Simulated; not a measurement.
# Where V_B puts its levels in the gap of BP (F-43m)

Charge states of V_B in BP (F-43m), set against the band edges. Model: a cell of 36 host atoms with 1 B taken out.

Method: place-levels on r2SCAN runs: charge-transition levels and formation energies with image-charge correction and potential alignment at the atomic sites; PAW set soft_1.

## 1. Starting point

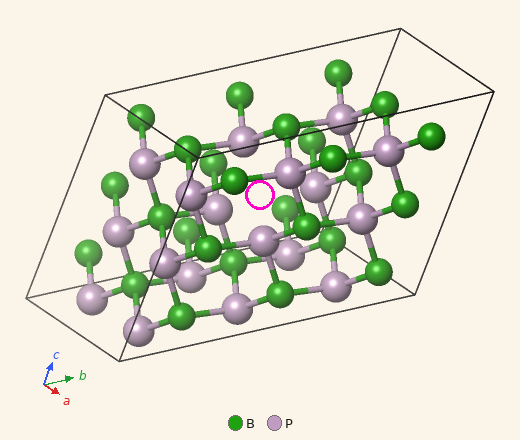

The cell as given, slightly off an axis (boron green, phosphorus pink). A ring marks the centre wherever it is empty. Some periodic images of atoms are drawn too.

The cell holds 35 atoms: 17 B and 18 P. Cell: a = 6.415 Å, b = 9.623 Å, c = 9.623 Å, α = 60.0°, β = 60.0°, γ = 60.0°. It derives from BP (space group F-43m). Nearest the centre at fractional (0.500, 0.333, 0.667): P4 at 1.96 Å, P22 at 1.96 Å, P6 at 1.96 Å, P10 at 1.96 Å, B9 at 3.21 Å, B11 at 3.21 Å, B32 at 3.21 Å, B5 at 3.21 Å.

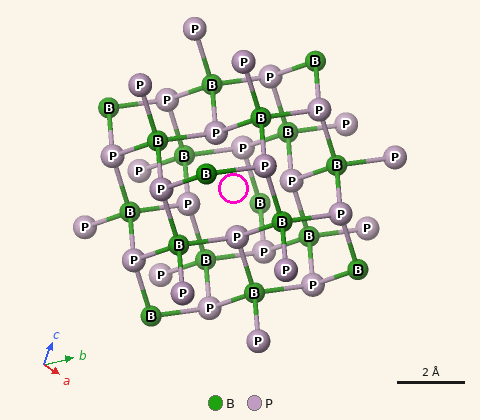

The atoms within 5 Å of the centre. A ring marks the centre wherever it is empty.

Coordinates:

```xyz
35
Lattice="0.0000 4.5364 4.5364 6.8046 0.0000 6.8046 6.8046 6.8046 0.0000" Properties=species:S:1:pos:R:3 pbc="T T T"
B     0.0000    0.0000    0.0000
P     3.4023    3.4023    3.4023
B     2.2682    2.2682    0.0000
P     5.6705    5.6705    3.4023
B     4.5364    4.5364    0.0000
P     7.9386    7.9386    3.4023
B     2.2682    0.0000    2.2682
P     5.6705    3.4023    5.6705
B     4.5364    2.2682    2.2682
P     7.9386    5.6705    5.6705
B     6.8046    4.5364    2.2682
P    10.2068    7.9386    5.6705
B     4.5364    0.0000    4.5364
P     7.9386    3.4023    7.9386
B     6.8046    2.2682    4.5364
P    10.2068    5.6705    7.9386
B     9.0727    4.5364    4.5364
P    12.4750    7.9386    7.9386
B     0.0000    2.2682    2.2682
P     3.4023    5.6705    5.6705
B     2.2682    4.5364    2.2682
P     5.6705    7.9386    5.6705
B     4.5364    6.8046    2.2682
P     7.9386   10.2068    5.6705
B     2.2682    2.2682    4.5364
P     5.6705    5.6705    7.9386
B     4.5364    4.5364    4.5364
P     7.9386    7.9386    7.9386
P    10.2068   10.2068    7.9386
B     4.5364    2.2682    6.8046
P     7.9386    5.6705   10.2068
B     6.8046    4.5364    6.8046
P    10.2068    7.9386   10.2068
B     9.0727    6.8046    6.8046
P    12.4750   10.2068   10.2068
```

Screening for the image-charge correction: ε∞ = 9.31, ε0 = 9.42, computed on the host (DFPT, PBEsol, on the r2SCAN cell), and a cell off the functional's own equilibrium shifts the ionic part.

The cell's shortest repeat is 6.4 Å.

## 2. The runs of each charge state

Levels follow from differences of total energies between charge states, each relaxed by itself.

Random displacements of about 0.05 Å break the site symmetry at the start, so that the relaxation can reach a distorted minimum if there is one. Forces are taken at one point at (¼, ¼, ¼). The cell holds 3 electrons more than the neutral one, with a uniform background that keeps it neutral on the whole.

The sampling was tested on the host first: at the k-points planned (1x1x1 shifted 0.25 0.25 0.25) its energy lies 0.029 eV an atom from the dense-mesh value, so the final energies take a denser sampling.

One of the inputs; charge, spin and start change from state to state.

Input file qm3.relax/input.yaml:

```yaml
crystal:
  lattice:
    - [0.0, 2.26818541, 2.26818541]
    - [2.26818541, 0.0, 2.26818541]
    - [2.26818541, 2.26818541, 0.0]
  atoms:
    - { symbol: B, position: [0.0, 0.0, 0.0] }
    - { symbol: P, position: [0.75, 0.75, 0.75] }
  supercell: [2, 3, 3]
  defects: [{ vacancy: 28 }]
total_charge: -3
basis:
  ecutwfc: 500
  xc_grid: 2
hamiltonian:
  xc: r2scan
  pseudopotentials: { kind: paw, paw: { folder: soft_1 } }
kpoints:
  mp_grid: { grid: [1, 1, 1], shift: [0.25, 0.25, 0.25] }
scf:
  occupations: { method: fixed }
  max_iter: 60
output:
  forces: true
  charged_corrections: { epsilon: 9.31, static_epsilon: 9.42 }
relax:
  f_tol: 0.02
  max_steps: 80
  random_displacement: { amplitude: 0.05, seed: 4725 }
checkpoint:
  write: "../qm3.relax.run"
  compress: false
  write_wavefunctions: true
  write_every: 100000
```

Launch:

```bash
$ dft run input.yaml --threads 8 --pin off --max-ram 15073MiB --backend cpu --events-out ev --progress --plain --runs-dir out
```

Defect states can disperse in a cell of this size, so the energy is taken again at a 2×2×2 shifted mesh, on the relaxed structure.

The run of this state that the levels use, under r2SCAN:

Input file qm3.point/input.yaml:

```yaml
crystal:
  checkpoint: "../qm3.relax.run"
  host: checkpoint
total_charge: -3
basis:
  ecutwfc: 500
  xc_grid: 2
hamiltonian:
  xc: r2scan
  pseudopotentials: { kind: paw, paw: { folder: soft_1 } }
kpoints:
  mp_grid: { grid: [2, 2, 2], shift: [0.5, 0.5, 0.5] }
scf:
  occupations: { method: fermi_dirac, width: 0.01 }
  max_iter: 60
output:
  forces: true
  eigenvalues: true
  charged_corrections:
    epsilon: 9.31
    static_epsilon: 9.42
    defect_position: [0.5, 0.333333, 0.666667]
  eigenstates: { localisation: true }
  populations: true
checkpoint:
  read: "../qm3.relax.run"
  write: "../qm3.point.run"
  compress: false
  write_wavefunctions: false
  write_every: 100000
```

Relaxations under r2SCAN at one point at (¼, ¼, ¼); times on 8 threads of Intel Xeon 6975P-C (Granite Rapids), shared host:

```
charge  moment (μB)  occupations    outcome  steps  largest displacement against the far atoms (Å)   time
    −3            0        fixed  converged      5                                            0.12  7.3 s
    −2            1        fixed  converged      5                                            0.10   17 s
    −1            0        fixed  converged      8                                            0.11   12 s
     0            1        fixed  converged      6                                            0.07   27 s
    +1            0        fixed  converged     13                                            0.49   17 s
     0            3        fixed  converged      5                                            0.05   15 s
    −2            3        fixed  converged      7                                            0.07   25 s
    −1            2        fixed  converged      7                                            0.06   23 s
```

Single points under r2SCAN at a 2×2×2 shifted mesh; times on 8 threads of Intel Xeon 6975P-C (Granite Rapids), shared host:

```
charge  moment (μB)  occupations    outcome   time
    −3            0  fermi-dirac  converged  4.3 s
    −2            1  fermi-dirac  converged   18 s
    −1            0  fermi-dirac  converged  5.4 s
     0            1  fermi-dirac  converged   16 s
    +1            0  fermi-dirac  converged    5 s
     0            3  fermi-dirac  converged   13 s
    −2            3  fermi-dirac  converged   14 s
    −1            2  fermi-dirac  converged   12 s
```

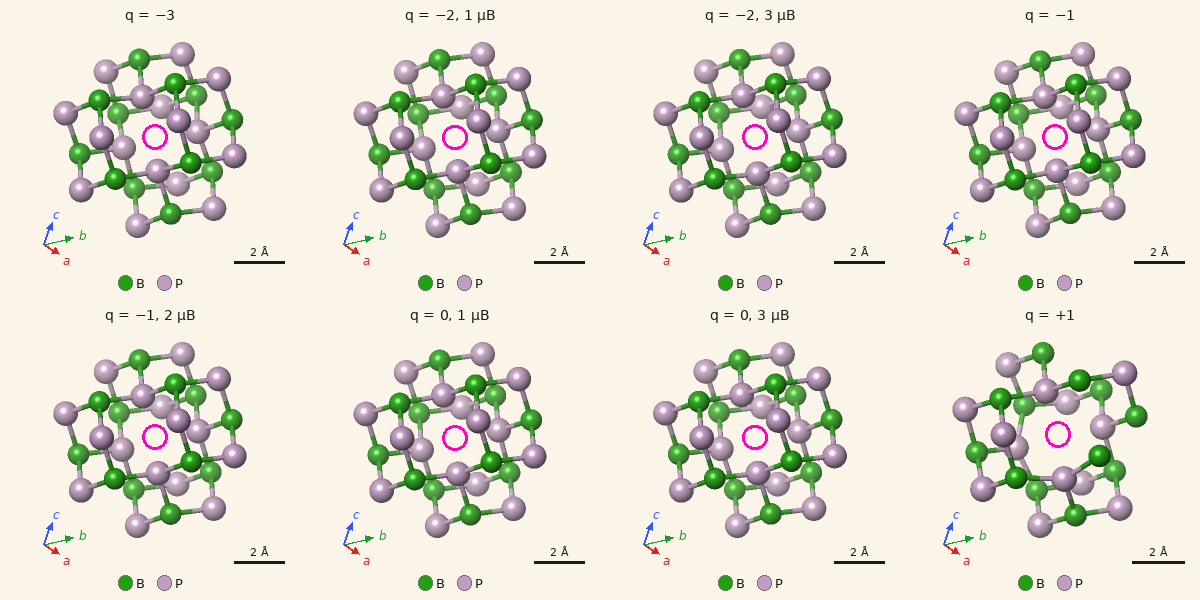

The structures near the centre after relaxation with r2SCAN, by charge. A ring marks the centre wherever it is empty.

Distances (Å) from the ideal centre to the nearest atoms after relaxation with r2SCAN:

```
charge  moment (μB)      1.      2.      3.      4.      5.      6.
    −3            0  P 1.84  P 1.86  P 1.91  P 1.92  B 3.16  B 3.16
    −2            1  P 1.86  P 1.87  P 1.93  P 1.95  B 3.17  B 3.17
    −2            3  P 1.94  P 1.96  P 1.96  P 2.00  B 3.18  B 3.19
    −1            0  P 1.88  P 1.89  P 1.93  P 1.96  B 3.15  B 3.16
    −1            2  P 1.93  P 1.95  P 1.95  P 1.98  B 3.18  B 3.19
     0            1  P 1.96  P 1.98  P 1.99  P 1.99  B 3.14  B 3.15
     0            3  P 1.96  P 1.99  P 2.02  P 2.02  B 3.18  B 3.18
    +1            0  P 1.95  P 1.96  P 2.41  P 2.44  B 3.14  B 3.14
```

(Continued in part 2 of 3.)

[Logs are printed without paths, hosts, clocks, repeated set-up lines and the standing remarks that a program may print on its own settings, such as how far it seeks lower states.]

[Hosts, paths, dates, database ids (printed as entryN), source tags and the programs' standing remarks are cut or masked in the printed files.]

[Where a table of states has a column of steps, it counts the stored structures, which are thinned; the runs took as many ionic steps or more.]

[A defect's name tells the site on which it was built; relaxed atoms can leave that site.]

[For some hosts the program warned that the k-mesh of the response run may be too coarse for force constants and the static dielectric constant; such warnings are not shown here.]
